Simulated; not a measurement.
# CSO: how the Seebeck coefficient falls with doping

CSO, monoclinic, space group Cm (No. 8), with a = 5.476 Å, b = 6.548 Å, c = 4.218 Å and β = 105.1°. The bands were computed in the unnamed code with r²SCAN on 10 × 10 × 10 k-points. The curves assume rigid bands and one relaxation time τ for all carriers. The cell was relaxed with PBEsol.

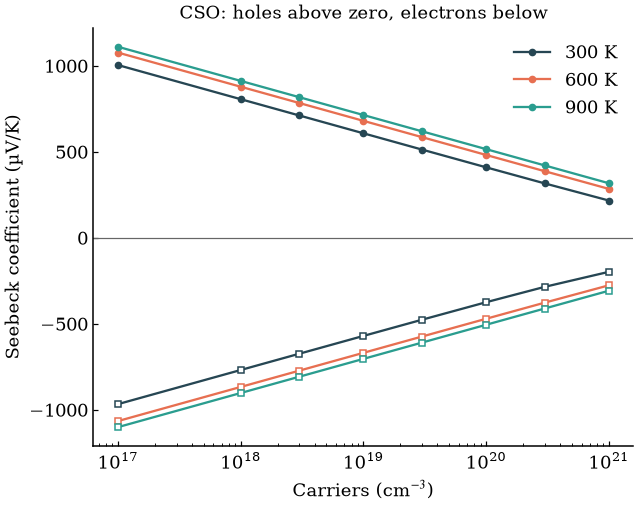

At 300 K and 10²⁰ carriers per cm³, S is 409 µV/K for holes and −375 µV/K for electrons. The larger value goes with the band edge that holds more states: the density-of-states masses at 300 K are 12 m_e for holes and 7.9 m_e for electrons, all valleys counted. Between 10¹⁸ and 10¹⁹ cm⁻³ |S| of holes falls by 198 µV/K, close to (k_B/e) ln 10 = 198 µV/K, the step per tenfold doping when carriers are few enough for Boltzmann statistics. Heating from 300 to 900 K raises |S| at every doping shown. A crystal with so wide a gap can hardly be doped like this; the curves show what its bands alone would give. The structure is taken as given: this run doesn't tell whether it is the form that the compound takes at room conditions.

Measured cost of this study's runs, whether or not they are used above (unnamed code, r2SCAN, CSO, 3 atoms, k-mesh 6×6×6, cutoff 500 eV), all on 2 threads of Intel Xeon Platinum 8488C (Sapphire Rapids), shared host:

| run | dense mesh | runs | wall time |
| --- | --- | --- | --- |
| SCF | – | 1 | 6.2 s |
| SCF, dense-mesh levels and bands, from a saved state | 10×10×10 | 1 | 19 s |
| SCF and states at listed k-points, from a saved state | – | 3 | 8.6 to 19 s each |
